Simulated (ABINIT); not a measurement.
# Beyond one shot: CdSe (F-43m)

Aim: iterate the self-energy on CdSe (F-43m) and follow the gap from cycle to cycle.

Method: PBE and many-body steps on it, plane waves, in ABINIT 10.8.3.

**The experiments to reproduce.**

- Gap 1.69 ± 0.02 eV: direct gap from (alpha E)^2 extrapolation; spectroscopic ellipsometry; 300 K; film (fully relaxed MBE film, 304 nm) on GaAs(100) (“Band gap bowing of binary alloys: Experimental results compared to theoretical tight-binding supercell calculations for CdZnSe”, 2010, arxiv:1007.2297).

Most raw output is cut from this account.

## Step 1: The starting structure

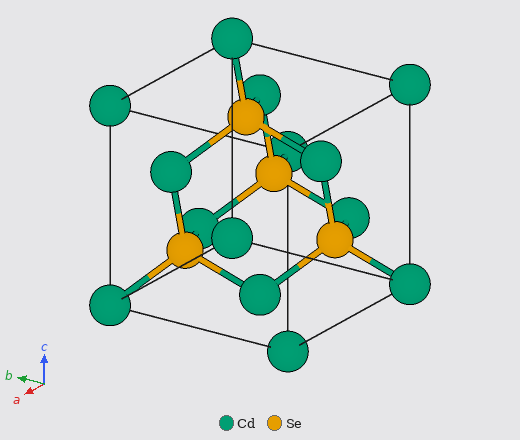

Start, viewed from a free direction; cadmium teal, selenium orange. This picture shows the conventional cell, with its axes. Bonds to atoms that aren't drawn are left out. Some periodic images of atoms are drawn too.

The cell and positions are those that the Materials Project relaxed with its own functionals (PBE, PBE+U or r2SCAN), kept fixed.

## Step 2: Empty states on the mesh, 4×4×4 mesh, 189 bands

This step: ABINIT 10.8.3; DFT, PBE, plane waves, norm-conserving pseudopotentials.

The sums over transitions need many empty states on a uniform mesh; this step solves for them.

run.abi

```
acell 3*1.0 Angstrom
rprim 
  -0.000000000000 3.070271198600 3.070271198600
  3.070271198600 -0.000000000000 3.070271198600
  3.070271198600 3.070271198600 0.000000000000
ntypat 2
znucl 48 34
natom 2
typat 1 2
xred 
  0.000000000000 0.000000000000 0.000000000000
  0.750000000000 0.750000000000 0.750000000000
pp_dirpath "pseudos"
pseudos "Cd.upf, Se.upf"
ecut 48
ngkpt 4 4 4
nshiftk 1
shiftk 0 0 0
kptopt 1
chksymbreak 0
iscf -2
irdden 1
istwfk *1
nband 189
nbdbuf 16
tolwfr 1e-09
nstep 60
prtvol 0
indata_prefix "in"
outdata_prefix "out"
tmpdata_prefix "tmp"
```

Run with:

```console
OMP_NUM_THREADS=1 mpirun -n 8 abinit run.abi > log
```

Run time: 88 s. Hardware: 8 MPI ranks of Intel Xeon Platinum 8259CL at 2.50GHz (Skylake/Cascade Lake), shared host; peak memory 0.91 GiB; 12 min of CPU time.

This step gave:

```yaml
gap: 0.5472 eV
k_of_the_valence_top: 0, 0, 0
k_of_the_conduction_bottom: 0, 0, 0
least_direct_gap: 0.5472 eV
k_points_computed: 8
lowest_point_of_the_top_converged_band_above_the_valence_top: 100.9431 eV
```

On this mesh the gap is 0.547 eV.

The density comes from a self-consistent run that is not shown.

## Step 3: Screening, 4×4×4 mesh, 173 bands, screening to 163.3 eV

The RPA dielectric matrix is built and inverted for each q.

This step: RPA screening on PBE, plane waves, norm-conserving pseudopotentials.

Changes to run.abi since step 2:

```diff
@@ -20,10 +20,11 @@
 chksymbreak 0
-iscf -2
-irdden 1
 istwfk *1
-nband 189
-nbdbuf 16
-tolwfr 1e-09
-nstep 60
-prtvol 0
+occopt 1
+irdwfk 1
+optdriver 3
+nband 173
+ecuteps 6
+inclvkb 2
+awtr 1
+symchi 1
 indata_prefix "in"
```

It took 2.3 min on 8 MPI ranks; peak memory 3 GiB; 18 min of CPU time.

This step gave:

```yaml
eps_infinity_with_local_fields_on_this_mesh_along_the_program_s_q_direction: 50.86
the_same_without_local_fields: 52.68
plasma_frequency: 32.37 eV
plane_waves_in_the_screening_matrix: 283
```

Local fields lower ε∞ by 3 %.

## Step 4: G0W0

The self-energy is evaluated for the states that the input lists, and the levels follow from it, in one-shot runs by the linearised quasiparticle equation.

This step: G0W0 on PBE, plane waves, norm-conserving pseudopotentials.

Changes to run.abi since step 3:

```diff
@@ -23,8 +23,15 @@
 irdwfk 1
-optdriver 3
+optdriver 4
 nband 173
+gwcalctyp 0
+ecutsigx 48
+symsigma 1
+nkptgw 1
+kptgw 
+  0.0000000000 0.0000000000 0.0000000000
+bdgw 
+  20 26
 ecuteps 6
-inclvkb 2
-awtr 1
-symchi 1
+irdscr 1
+ppmodel 1
 indata_prefix "in"
```

Wall time 12 s (8 MPI ranks); peak memory 2 GiB.

Numbers from this step:

```
G0W0 gap on the points computed              : 1.154 eV
starting gap on the mesh                     : 0.5472 eV
k of the valence top                         : 0, 0, 0
k of the conduction bottom                   : 0, 0, 0
Z at the valence top                         : 0.792
Z at the conduction bottom                   : 0.814
least direct G0W0 gap on the computed points : 1.154 eV
```

The gap on the mesh goes from 0.55 eV to 1.15 eV, a correction of +0.61 eV.

## Step 5: evGW0, cycle 1

This step: evGW0 on PBE, plane waves, norm-conserving pseudopotentials.

Changes to run.abi since step 4:

```diff
@@ -25,10 +25,24 @@
 nband 173
-gwcalctyp 0
+gwcalctyp 10
 ecutsigx 48
 symsigma 1
-nkptgw 1
+nkptgw 8
 kptgw 
   0.0000000000 0.0000000000 0.0000000000
+  0.2500000000 0.0000000000 0.0000000000
+  0.5000000000 0.0000000000 0.0000000000
+  0.2500000000 0.2500000000 0.0000000000
+  0.5000000000 0.2500000000 0.0000000000
+  -0.2500000000 0.2500000000 0.0000000000
+  0.5000000000 0.5000000000 0.0000000000
+  -0.2500000000 0.5000000000 0.2500000000
 bdgw 
-  20 26
+  15 29
+  15 29
+  15 29
+  15 29
+  15 29
+  15 29
+  15 29
+  15 29
 ecuteps 6
```

It took 4.9 min on 8 MPI ranks; peak memory 4.6 GiB.

This step gave:

- quasiparticle gap on the mesh: 1.312 eV
- gap of the density functional on the mesh: 0.5472 eV
- k of the valence top: 0, 0, 0
- k of the conduction bottom: 0, 0, 0
- Z at the valence top: 0.792
- Z at the conduction bottom: 0.814
- least direct quasiparticle gap on the computed points: 1.312 eV

Against G0W0 in ABINIT (4×4×4 mesh, 173 bands, screening to 163.3 eV, Godby-Needs plasmon pole), the gap moves by +0.158 eV. This first cycle still uses the starting levels; it takes the full correction, at all points of the mesh, and its linearised value is 1.154 eV.

## Step 6: evGW0, cycle 2

The corrected levels of the last cycle go back in.

Changes to run.abi since step 5:

```diff
@@ -50,2 +50,3 @@
 ppmodel 1
+irdqps 1
 indata_prefix "in"
```

Elapsed: 5.1 min, on 8 MPI ranks; peak memory 4.6 GiB.

Numbers from this step:

* quasiparticle gap on the mesh: 1.252 eV
* gap of the density functional on the mesh: 0.5472 eV
* k of the valence top: 0, 0, 0
* k of the conduction bottom: 0, 0, 0
* least direct quasiparticle gap on the computed points: 1.252 eV

Against the cycle before, the gap moves by −0.060 eV.

## Step 7: evGW0, cycle 3

run.abi is that of step 6.

Wall time 5.2 min (8 MPI ranks); peak memory 4.6 GiB; 42 min of CPU time.

Numbers from this step:

```
quasiparticle gap on the mesh                         : 1.256 eV
gap of the density functional on the mesh             : 0.5472 eV
k of the valence top                                  : 0, 0, 0
k of the conduction bottom                            : 0, 0, 0
least direct quasiparticle gap on the computed points : 1.256 eV
```

Against the cycle before, the gap moves by +0.004 eV.

## Step 8: Screening, 4×4×4 mesh, 173 bands, screening to 163.3 eV

This step: RPA screening on PBE, plane waves, norm-conserving pseudopotentials.

run.abi

```
acell 3*1.0 Angstrom
rprim 
  -0.000000000000 3.070271198600 3.070271198600
  3.070271198600 -0.000000000000 3.070271198600
  3.070271198600 3.070271198600 0.000000000000
ntypat 2
znucl 48 34
natom 2
typat 1 2
xred 
  0.000000000000 0.000000000000 0.000000000000
  0.750000000000 0.750000000000 0.750000000000
pp_dirpath "pseudos"
pseudos "Cd.upf, Se.upf"
ecut 48
ngkpt 4 4 4
nshiftk 1
shiftk 0 0 0
kptopt 1
chksymbreak 0
istwfk *1
occopt 1
irdwfk 1
optdriver 3
nband 173
ecuteps 6
inclvkb 2
awtr 1
symchi 1
gwcalctyp 10
mbpt_sciss 0.935 eV
nqptdm 1
qptdm 
  0 0 0
indata_prefix "in"
outdata_prefix "out"
tmpdata_prefix "tmp"
```

Run time: 20 s. Hardware: 8 MPI ranks; peak memory 3 GiB; 2.6 min of CPU time.

Numbers from this step:

- ε∞ with local fields, on this mesh, along the program's q direction: 22.60
- the same without local fields: 23.38
- plasma frequency: 32.37 eV
- plane waves in the screening matrix: 283

This screening uses the functional's bands under a rigid shift, the mean opening of the cycle before.

## Step 9: Screening, 4×4×4 mesh, 173 bands, screening to 163.3 eV

This step: RPA screening on PBE from quasiparticle energies, plane waves, norm-conserving pseudopotentials.

Changes to run.abi since step 8:

```diff
@@ -29,7 +29,13 @@
 symchi 1
+irdqps 1
 gwcalctyp 10
-mbpt_sciss 0.935 eV
-nqptdm 1
+nqptdm 7
 qptdm 
-  0 0 0
+  0.2500000000 0.0000000000 0.0000000000
+  0.5000000000 0.0000000000 0.0000000000
+  0.2500000000 0.2500000000 0.0000000000
+  0.5000000000 0.2500000000 0.0000000000
+  -0.2500000000 0.2500000000 0.0000000000
+  0.5000000000 0.5000000000 0.0000000000
+  -0.2500000000 0.5000000000 0.2500000000
 indata_prefix "in"
```

mrgscr.stdin

```
2
merged
q0_SCR
out_SCR
1
```

Run with:

```console
OMP_NUM_THREADS=1 mpirun -n 8 abinit run.abi > log; mrgscr < mrgscr.stdin
```

Run time: 2.4 min. Hardware: 8 MPI ranks; peak memory 2.9 GiB; 19 min of CPU time.

This step gave:

| Property | Result |
| --- | --- |
| plasma frequency | 32.37 eV |
| plane waves in the screening matrix | 283 |

This screening reads the quasiparticle levels of the cycle before.

## Step 10: evGW, cycle 1

This step: evGW on PBE, plane waves, norm-conserving pseudopotentials.

Changes to run.abi since step 9:

```diff
@@ -23,12 +23,10 @@
 irdwfk 1
-optdriver 3
+optdriver 4
 nband 173
-ecuteps 6
-inclvkb 2
-awtr 1
-symchi 1
-irdqps 1
 gwcalctyp 10
-nqptdm 7
-qptdm 
+ecutsigx 48
+symsigma 1
+nkptgw 8
+kptgw 
+  0.0000000000 0.0000000000 0.0000000000
   0.2500000000 0.0000000000 0.0000000000
@@ -40,2 +38,15 @@
   -0.2500000000 0.5000000000 0.2500000000
+bdgw 
+  15 29
+  15 29
+  15 29
+  15 29
+  15 29
+  15 29
+  15 29
+  15 29
+ecuteps 6
+irdscr 1
+ppmodel 1
+irdqps 1
 indata_prefix "in"
```

Run with:

```console
OMP_NUM_THREADS=1 mpirun -n 8 abinit run.abi > log
```

Run time: 5 min. Hardware: 8 MPI ranks; peak memory 4.6 GiB; 40 min of CPU time.

Numbers from this step:

```yaml
quasiparticle_gap_on_the_mesh: 1.416 eV
gap_of_the_density_functional_on_the_mesh: 0.5472 eV
k_of_the_valence_top: 0, 0, 0
k_of_the_conduction_bottom: 0, 0, 0
least_direct_quasiparticle_gap_on_the_computed_points: 1.416 eV
```

Against G0W0 in ABINIT (4×4×4 mesh, 173 bands, screening to 163.3 eV, Godby-Needs plasmon pole), the gap moves by +0.262 eV.

## Step 11: Screening, 4×4×4 mesh, 173 bands, screening to 163.3 eV

This step: RPA screening on PBE, plane waves, norm-conserving pseudopotentials.

run.abi

```
acell 3*1.0 Angstrom
rprim 
  -0.000000000000 3.070271198600 3.070271198600
  3.070271198600 -0.000000000000 3.070271198600
  3.070271198600 3.070271198600 0.000000000000
ntypat 2
znucl 48 34
natom 2
typat 1 2
xred 
  0.000000000000 0.000000000000 0.000000000000
  0.750000000000 0.750000000000 0.750000000000
pp_dirpath "pseudos"
pseudos "Cd.upf, Se.upf"
ecut 48
ngkpt 4 4 4
nshiftk 1
shiftk 0 0 0
kptopt 1
chksymbreak 0
istwfk *1
occopt 1
irdwfk 1
optdriver 3
nband 173
ecuteps 6
inclvkb 2
awtr 1
symchi 1
gwcalctyp 10
mbpt_sciss 1.126 eV
nqptdm 1
qptdm 
  0 0 0
indata_prefix "in"
outdata_prefix "out"
tmpdata_prefix "tmp"
```

Elapsed: 17 s, on 8 MPI ranks; peak memory 3 GiB; 2.2 min of CPU time.

This step gave:

```yaml
eps_infinity_with_local_fields_on_this_mesh_along_the_program_s_q_direction: 20.58
the_same_without_local_fields: 21.31
plasma_frequency: 32.37 eV
plane_waves_in_the_screening_matrix: 283
```

This screening uses the functional's bands under a rigid shift, the mean opening of the cycle before.

## Step 12: Screening, 4×4×4 mesh, 173 bands, screening to 163.3 eV

This step: RPA screening on PBE from quasiparticle energies, plane waves, norm-conserving pseudopotentials.

Changes to run.abi since step 11:

```diff
@@ -29,7 +29,13 @@
 symchi 1
+irdqps 1
 gwcalctyp 10
-mbpt_sciss 1.126 eV
-nqptdm 1
+nqptdm 7
 qptdm 
-  0 0 0
+  0.2500000000 0.0000000000 0.0000000000
+  0.5000000000 0.0000000000 0.0000000000
+  0.2500000000 0.2500000000 0.0000000000
+  0.5000000000 0.2500000000 0.0000000000
+  -0.2500000000 0.2500000000 0.0000000000
+  0.5000000000 0.5000000000 0.0000000000
+  -0.2500000000 0.5000000000 0.2500000000
 indata_prefix "in"
```

mrgscr.stdin is that of step 9.

Run with:

```console
OMP_NUM_THREADS=1 mpirun -n 8 abinit run.abi > log; mrgscr < mrgscr.stdin
```

It took 1.8 min on 8 MPI ranks; peak memory 2.9 GiB; 15 min of CPU time.

Numbers from this step:

- plasma frequency: 32.37 eV
- plane waves in the screening matrix: 283

This screening reads the quasiparticle levels of the cycle before.

## Step 13: evGW, cycle 2

This step: evGW on PBE, plane waves, norm-conserving pseudopotentials.

Changes to run.abi since step 12:

```diff
@@ -23,12 +23,10 @@
 irdwfk 1
-optdriver 3
+optdriver 4
 nband 173
-ecuteps 6
-inclvkb 2
-awtr 1
-symchi 1
-irdqps 1
 gwcalctyp 10
-nqptdm 7
-qptdm 
+ecutsigx 48
+symsigma 1
+nkptgw 8
+kptgw 
+  0.0000000000 0.0000000000 0.0000000000
   0.2500000000 0.0000000000 0.0000000000
@@ -40,2 +38,15 @@
   -0.2500000000 0.5000000000 0.2500000000
+bdgw 
+  15 29
+  15 29
+  15 29
+  15 29
+  15 29
+  15 29
+  15 29
+  15 29
+ecuteps 6
+irdscr 1
+ppmodel 1
+irdqps 1
 indata_prefix "in"
```

Run with:

```console
OMP_NUM_THREADS=1 mpirun -n 8 abinit run.abi > log
```

Elapsed: 4.9 min, on 8 MPI ranks; peak memory 4.6 GiB.

This step gave:

```yaml
quasiparticle_gap_on_the_mesh: 1.433 eV
gap_of_the_density_functional_on_the_mesh: 0.5472 eV
k_of_the_valence_top: 0, 0, 0
k_of_the_conduction_bottom: 0, 0, 0
least_direct_quasiparticle_gap_on_the_computed_points: 1.433 eV
```

Against the cycle before, the gap moves by +0.017 eV.

## Step 14: Screening, 4×4×4 mesh, 173 bands, screening to 163.3 eV

This step: RPA screening on PBE, plane waves, norm-conserving pseudopotentials.

run.abi

```
acell 3*1.0 Angstrom
rprim 
  -0.000000000000 3.070271198600 3.070271198600
  3.070271198600 -0.000000000000 3.070271198600
  3.070271198600 3.070271198600 0.000000000000
ntypat 2
znucl 48 34
natom 2
typat 1 2
xred 
  0.000000000000 0.000000000000 0.000000000000
  0.750000000000 0.750000000000 0.750000000000
pp_dirpath "pseudos"
pseudos "Cd.upf, Se.upf"
ecut 48
ngkpt 4 4 4
nshiftk 1
shiftk 0 0 0
kptopt 1
chksymbreak 0
istwfk *1
occopt 1
irdwfk 1
optdriver 3
nband 173
ecuteps 6
inclvkb 2
awtr 1
symchi 1
gwcalctyp 10
mbpt_sciss 1.147 eV
nqptdm 1
qptdm 
  0 0 0
indata_prefix "in"
outdata_prefix "out"
tmpdata_prefix "tmp"
```

Run time: 18 s. Hardware: 8 MPI ranks; peak memory 2.8 GiB; 2.3 min of CPU time.

Numbers from this step:

```
ε∞ with local fields, on this mesh, along the program's q direction : 20.38
the same without local fields                                       : 21.10
plasma frequency                                                    : 32.37 eV
plane waves in the screening matrix                                 : 283
```

This screening uses the functional's bands under a rigid shift, the mean opening of the cycle before.

## Step 15: Screening, 4×4×4 mesh, 173 bands, screening to 163.3 eV

This step: RPA screening on PBE from quasiparticle energies, plane waves, norm-conserving pseudopotentials.

Changes to run.abi since step 14:

```diff
@@ -29,7 +29,13 @@
 symchi 1
+irdqps 1
 gwcalctyp 10
-mbpt_sciss 1.147 eV
-nqptdm 1
+nqptdm 7
 qptdm 
-  0 0 0
+  0.2500000000 0.0000000000 0.0000000000
+  0.5000000000 0.0000000000 0.0000000000
+  0.2500000000 0.2500000000 0.0000000000
+  0.5000000000 0.2500000000 0.0000000000
+  -0.2500000000 0.2500000000 0.0000000000
+  0.5000000000 0.5000000000 0.0000000000
+  -0.2500000000 0.5000000000 0.2500000000
 indata_prefix "in"
```

mrgscr.stdin is that of step 12.

Run with:

```console
OMP_NUM_THREADS=1 mpirun -n 8 abinit run.abi > log; mrgscr < mrgscr.stdin
```

Elapsed: 2 min, on 8 MPI ranks; peak memory 2.9 GiB.

This step gave:

| Quantity | Value |
| --- | --- |
| plasma frequency | 32.37 eV |
| plane waves in the screening matrix | 283 |

This screening reads the quasiparticle levels of the cycle before.

## Step 16: evGW, cycle 3

This step: evGW on PBE, plane waves, norm-conserving pseudopotentials.

Changes to run.abi since step 15:

```diff
@@ -23,12 +23,10 @@
 irdwfk 1
-optdriver 3
+optdriver 4
 nband 173
-ecuteps 6
-inclvkb 2
-awtr 1
-symchi 1
-irdqps 1
 gwcalctyp 10
-nqptdm 7
-qptdm 
+ecutsigx 48
+symsigma 1
+nkptgw 8
+kptgw 
+  0.0000000000 0.0000000000 0.0000000000
   0.2500000000 0.0000000000 0.0000000000
@@ -40,2 +38,15 @@
   -0.2500000000 0.5000000000 0.2500000000
+bdgw 
+  15 29
+  15 29
+  15 29
+  15 29
+  15 29
+  15 29
+  15 29
+  15 29
+ecuteps 6
+irdscr 1
+ppmodel 1
+irdqps 1
 indata_prefix "in"
```

Run with:

```console
OMP_NUM_THREADS=1 mpirun -n 8 abinit run.abi > log
```

The job ended after 4.9 min (8 MPI ranks; peak memory 4.6 GiB; 39 min of CPU time).

Numbers from this step:

| Item | Value |
| --- | --- |
| quasiparticle gap on the mesh | 1.435 eV |
| gap of the density functional on the mesh | 0.5472 eV |
| k of the valence top | 0, 0, 0 |
| k of the conduction bottom | 0, 0, 0 |
| least direct quasiparticle gap on the computed points | 1.435 eV |

Against the cycle before, the gap moves by +0.002 eV.

## Step 17: The runs together

Times are wall times on 8 MPI ranks of Intel Xeon Platinum 8259CL at 2.50GHz (Skylake/Cascade Lake), shared host, good to a factor of about two. A run's time includes the screening step that it read.

```tsv
run	mesh	bands	screening cutoff (eV)	DFT gap (eV)	gap on the mesh (eV)	direct (eV)	ε∞ used	time
G0W0	4×4×4	173	163.3	0.547	1.154	1.154	50.86	2.5 min
evGW0, cycle 1	4×4×4	173	163.3	0.547	1.312	1.312	50.86	7.2 min
evGW0, cycle 2	4×4×4	173	163.3	0.547	1.252	1.252	50.86	7.3 min
evGW0, cycle 3	4×4×4	173	163.3	0.547	1.256	1.256	50.86	7.5 min
evGW, cycle 1	4×4×4	173	163.3	0.547	1.416	1.416	22.60	7.8 min
evGW, cycle 2	4×4×4	173	163.3	0.547	1.433	1.433	20.58	7.1 min
evGW, cycle 3	4×4×4	173	163.3	0.547	1.435	1.435	20.38	7.1 min
```

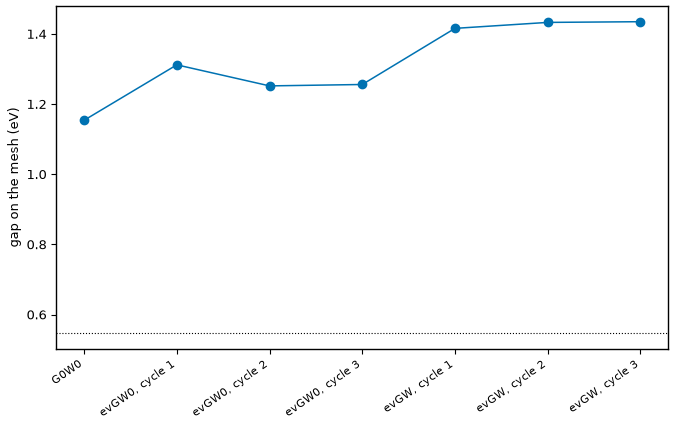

The gap through the cycles; the dotted line is the starting gap.

## Step 18: Summary of results

```
G0W0           : 1.154 eV
evGW0, cycle 1 : 1.312 eV
evGW0, cycle 2 : 1.252 eV
evGW0, cycle 3 : 1.256 eV
evGW, cycle 1  : 1.416 eV
evGW, cycle 2  : 1.433 eV
evGW, cycle 3  : 1.435 eV
known limits   : not at the basis limit; mesh may overstate the screening; no spin-orbit coupling; coarse k mesh
```

Only the bands that the input lists are updated; the others, empty or deep, keep the functional's energies or take a rigid shift. The evGW loop starts from the last levels of evGW0, so its cycles and time come on top of those. evGW0 ends at 1.26 eV, +0.10 eV from G0W0, after 3 cycles that took 15 min beside the first screening; the last moved the gap by 0.004 eV. evGW ends at 1.44 eV, +0.28 eV from G0W0, after 3 cycles that took 22 min beside the first screening; the last moved the gap by 0.002 eV. The first cycle of evGW0 takes the full correction, without the factor Z, so it overshoots the one-shot value. Against experiment, by evGW, cycle 3: the direct gap of 1.44 eV lies −0.25 eV from the measured 1.69 ± 0.02 eV (direct, 300 K, on GaAs(100), 2010). An exciton line or allowed optical edge lies below the quasiparticle gap by the binding energy; a forbidden edge can push the onset above it. These are gaps on the mesh, at modest bands and cutoff. The calculation has static nuclei and no excitons; a measured gap holds zero-point and thermal motion, which mostly lowers it. Bands and cutoff are finite, so the gap is not at the basis limit. The miss can reach some tenths of an eV and take either sign; the mesh is an error of its own. The 4×4×4 mesh is coarse for this cell, which bears on the long-range parts of exchange and screening. For the PBE start: The RPA ε∞ on this mesh reaches over 25; with a narrow direct gap a coarse mesh can overstate it, and the correction is then too small. In the updated screening the q = 0 part is built from Kohn-Sham bands under a rigid shift, the other q from the quasiparticle levels. The many-body steps are scalar-relativistic: spin-orbit coupling is not in them.

[Paths, hosts, dates, memory and timing lines, banners, echoed tables and standing remarks are left out of the program output.]

[Logs are printed without paths, hosts, clocks, repeated set-up lines and the standing remarks that a program may print on its own settings, such as how far it seeks lower states.]

[Runs of the session that timed out or met a known fault of the program may be left out.]

[Hosts, paths, dates, database ids (printed as entryN), source tags and the programs' standing remarks are cut or masked in the printed files.]

[G0W0 gaps are taken among the corrected bands and points alone; a level outside them can change the order at an edge.]

[Where the unnamed code stands beside ABINIT at settings called matched, ABINIT's density can come from a denser mesh and the files from another edition; pairs whose starting gaps differed by over 0.03 eV were left out, so agreement reads better than it is.]
